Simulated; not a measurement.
# V_O (+1) in a 216-atom cell of MgO (Fm-3m), part 3 of 3

Aim: the structure, spin and electronic states of V_O in MgO (Fm-3m) with charge +1. The model is a cell of 216 host atoms with 1 O taken out.

Plane-wave PAW DFT, PBEsol and PBE0; relaxation and single points of a defect supercell at fixed charge in a uniform background.

So far. Step 3 (Single point on the relaxed structure): Under PBEsol at the first k-point of a 2×2×2 shifted mesh, the highest filled state is spin up, spread over 14 of 215 atoms, and the lowest empty one, 1.34 eV above it, is spin down, spread over 14 of 215 atoms. Step 5 (Single point): Under PBE0 at the zone centre alone, the highest filled state is spin up, spread over 13 of 215 atoms, and the lowest empty one, 3.15 eV above it, is spin down, spread over 14 of 215 atoms.

### 5. Single point (continued)

Level of this step: plane-wave PAW DFT, PBE0; single point of a supercell at fixed charge in a uniform background.

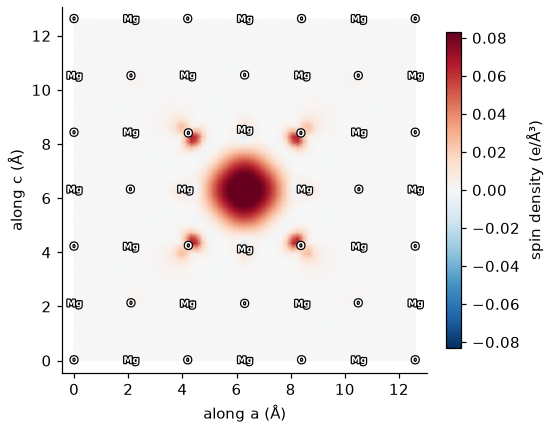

Spin density in the ac plane at fractional y = 0.500, through the centre, with atoms of Mg and O within 0.45 Å of it.

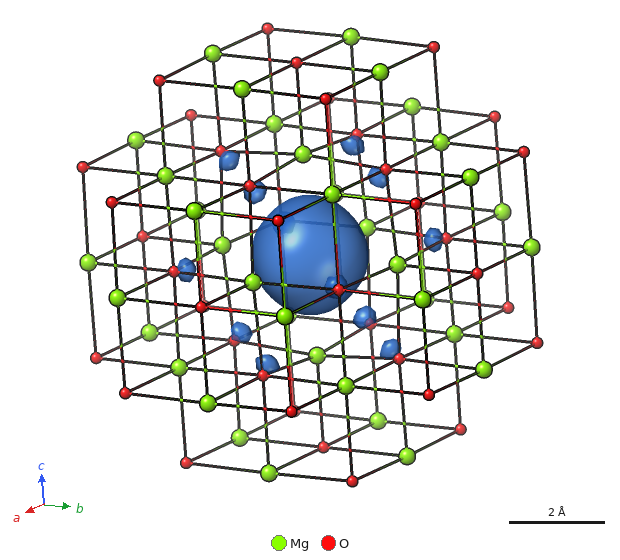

Surface of spin density = 0.037 e/Å³, which holds about 50 % of the integral of its size. Atoms within 5.5 Å of the centre are drawn.

### 6. Single point

The energy is taken again at one point at (¼, ¼, ¼), on the same structure.

The sampling is now one point at (¼, ¼, ¼).

qp1_M1.hybq/input.yaml

```yaml
crystal:
  checkpoint: "../qp1_M1.hrelax.run"
  host: checkpoint
total_charge: 1
basis:
  ecutwfc: 420
  xc_grid: 2
hamiltonian:
  xc: pbe0
kpoints:
  mp_grid: { grid: [1, 1, 1], shift: [0.25, 0.25, 0.25] }
magnetization:
  spin_polarized: true
  initial_magnetization: 1
  spin_locking: { lock_magnetization: hard }
scf:
  occupations: { method: fixed }
  max_iter: 100
output:
  forces: true
  charged_corrections:
    epsilon: 3.23
    static_epsilon: 10.09
    defect_position: [0.5, 0.5, 0.5]
  eigenvalues: true
checkpoint:
  read: "../qp1_M1.hrelax.run"
  write: "../qp1_M1.hybq.run"
  compress: false
  write_wavefunctions: false
  write_every: 100000
```

The run is started by

```bash
$ dft run input.yaml --threads 10 --pin off --max-ram 65945MiB --backend cuda --events-out ev --progress --plain --runs-dir out
```

Numbers of over 12 decimals in the logs are rounded to 6 here.

Output:

```text
[...]
Warning: kpoints.mp_grid.shift: disabling space-group detection — at a shift other than 0 and half a step a hybrid functional's run that is held to the crystal's symmetry can end above its lowest state, and by default nothing tells of it, so the full k-mesh [...]
[...]
GPU FFT provider: cuFFT
GPU libraries: cuBLAS 13.8.2, cuFFT 12.4.0, cuSOLVER 12.3.4
Crystal: 215 atoms, lattice volume = 2003.011 Å³
Basis set: ecut = 420 eV, 39127 PW (Γ), exchange–correlation on 180×180×180 points (8 copies of the dense FFT grid, shifted against one another)
Bands: 1076, of which v1, the nominal top of the filled ones, is band 861 counted from 1 (860 counted from 0)
Symmetry: 1 space group operations
k-points: 1
[...]
GPU buffer pool allocated for 729000 grid points (all kernels)
[...]
Frozen-core exchange: fock
[...]
--- Forces (eV/Å), atoms counted from 1 ---
  atom   1  Mg    -0.00000000     0.00000133    -0.00000798
  atom   2  Mg    -0.00000044     0.00015104     0.00014203
  [... 103 atoms left out ...]
  atom 106  Mg     0.00156596    -0.00004359    -0.00004580
  atom 107  Mg    -0.00004391     0.00156639    -0.00004582
  atom 108  Mg    -0.00004392    -0.00004363     0.00156330
  [... 6 atoms left out ...]
  atom 115  Mg     0.00004393     0.00004424    -0.00156856
  [... 1 atom left out ...]
  atom 117  O     -0.00455212     0.00000043     0.00454940
  atom 118  O     -0.00000000    -0.00455170     0.00454941
  [... 11 atoms left out ...]
  atom 130  Mg     0.00004391    -0.00156554     0.00004204
  [... 11 atoms left out ...]
  atom 142  O      0.00003573     0.00453968     0.00453660
  [... 34 atoms left out ...]
  atom 177  Mg    -0.00156598     0.00004421     0.00004204
  [... 11 atoms left out ...]
  atom 189  O      0.00453928     0.00003615     0.00453654
  [... 26 atoms left out ...]
  max |Σ_I F_I| component: 1.05e-3 eV/Å
[...]
E_corr1          = +0.501722  (monopole, q²α_M/2εL)
[...]
--- Band table (eV) ---
[...]
[key lines of the parts left out:]
Magnetization: 1.0000 μB (861.0000 up, 860.0000 down)
Free energy (F): -268856.124418 eV
Fermi energy:    8.976021 (↑ 8.976021, ↓ 6.487135) eV
```

The job ended after 2.2 min (1 × NVIDIA H100 80GB HBM3 with 10 threads of AMD EPYC 7R13 (Zen 3), shared host; peak memory 10 GiB; 7 min of CPU time).

Under PBE0 at one point at (¼, ¼, ¼) the largest force component on this structure is 0.01 eV/Å. Filled and empty levels lie 3.17 eV apart.

The largest moments in the atoms' spheres: O142 0.02, O109 0.02, O204 0.02, O110 0.02, O189 0.02, O111 0.02 μB.

From the caveats of place-levels on the PBE0 run of this state at one point at (¼, ¼, ¼), each cut to its opening words:

- charge +1 (1 μB): how wide its charge is, is not read beside other atoms or cores, and a band state would take no correction
- charge +1 (1 μB): flagged: stability check not made

### 7. What came out

```yaml
charge: +1
total_moment: 1.00 μB, locked in the input
energy_gained_in_the_first_finished_relaxation_of_this_state_as_set_up: 3.84 eV, from the randomly displaced start
largest_displacement_from_the_ideal_sites_pbe0: 0.11 Å, counted against the far atoms
atoms_nearest_to_the_centre_pbe0: Mg 2.20, Mg 2.21, Mg 2.21, Mg 2.21, Mg 2.21, Mg 2.21 Å
correction_by_place_levels_image_charge_and_alignment_pbe0: 0.12 eV
highest_filled_state_at_the_first_k_point_pbesol_2x2x2_shifted_mesh: spin up, spread over 14 of 215 atoms
lowest_empty_state_at_the_first_k_point_pbesol_2x2x2_shifted_mesh: 1.34 eV above it, spin down, spread over 14 of 215 atoms
largest_moment_in_an_atom_s_sphere_pbesol_2x2x2_shifted_mesh: 0.02 μB on O117, 2.9 Å from the centre; 7 or more others come within a tenth of that
largest_contact_hyperfine_coupling_pbesol_2x2x2_shifted_mesh: -11.8 MHz (17O, O109)
highest_filled_state_at_the_first_k_point_pbe0_zone_centre_alone: spin up, spread over 13 of 215 atoms
lowest_empty_state_at_the_first_k_point_pbe0_zone_centre_alone: 3.15 eV above it, spin down, spread over 14 of 215 atoms
largest_moment_in_an_atom_s_sphere_pbe0_zone_centre_alone: 0.02 μB on O134, 2.9 Å from the centre; 7 or more others come within a tenth of that
largest_contact_hyperfine_coupling_pbe0_zone_centre_alone: -13.4 MHz (17O, O109)
largest_moment_in_an_atom_s_sphere_pbe0_one_point_at: 0.02 μB on O142, 2.9 Å from the centre; 7 or more others come within a tenth of that
```

In words: At charge +1 the cell relaxes by 3.84 eV from its start (a figure that depends in part on that start) in its first finished relaxation; after the last one (PBE0) atoms stand up to 0.11 Å from the ideal sites; at the first k-point (PBEsol, 2×2×2 shifted mesh) the highest filled state is spread over 14 of 215 atoms and the lowest empty one lies 1.34 eV above it. place-levels (PBE0) holds charge +1 at 1 μB, and puts (+2/+1) at 2.95 eV and (+1/0) at 4.16 eV above the valence top, with a gap of 7.28 eV. The energy fell by 3.842 eV from the randomly displaced start; against the sites as typed, Mg106 ends farthest off, by 0.10 Å, once the mean shift is taken out. Under PBE0, first to last step the energy falls by 0.002 eV; the largest move, 0.006 Å, is that of Mg115 and 5 other atoms alike. Limits (PBE0 results): no wide search over starts, one cell size, no temperature.

[Logs are printed without paths, hosts, clocks, repeated set-up lines and the standing remarks that a program may print on its own settings, such as how far it seeks lower states.]

[Hosts, paths, dates, database ids (printed as entryN), source tags and the programs' standing remarks are cut or masked in the printed files.]

[A defect's name tells the site on which it was built; relaxed atoms can leave that site.]

[For some hosts the program warned that the k-mesh of the response run may be too coarse for force constants and the static dielectric constant; such warnings are not shown here.]
